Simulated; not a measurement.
# Structure of BaSn₃

BaSn₃ in the hexagonal space group P6₃/mmc; a = 7.305 Å and c = 5.680 Å. Cell and atoms were relaxed with PBE.

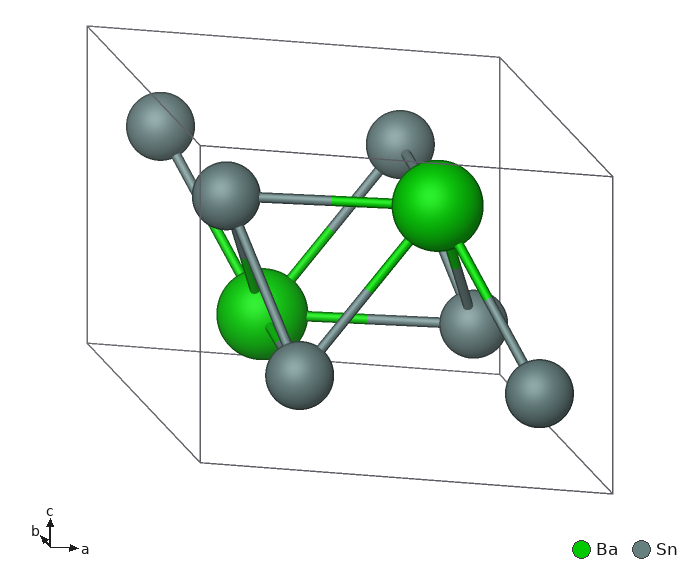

The frame is the conventional cell.

Each Ba has twelve Sn neighbours, 3.67–3.75 Å away, at the corners of a distorted anticuboctahedron. Each Sn has six Sn and four Ba neighbours, 3.06–3.75 Å away.

The conventional cell holds 2 formula units in 262.5 Å³, which makes a density of 6.24 g/cm³.

The run (cell relaxation, PBE, BaSn3, 8 atoms, k-mesh 6×6×7, cutoff 420 eV) took 1.7 min on 1 thread of Intel Xeon Platinum 8488C (Sapphire Rapids), shared host.
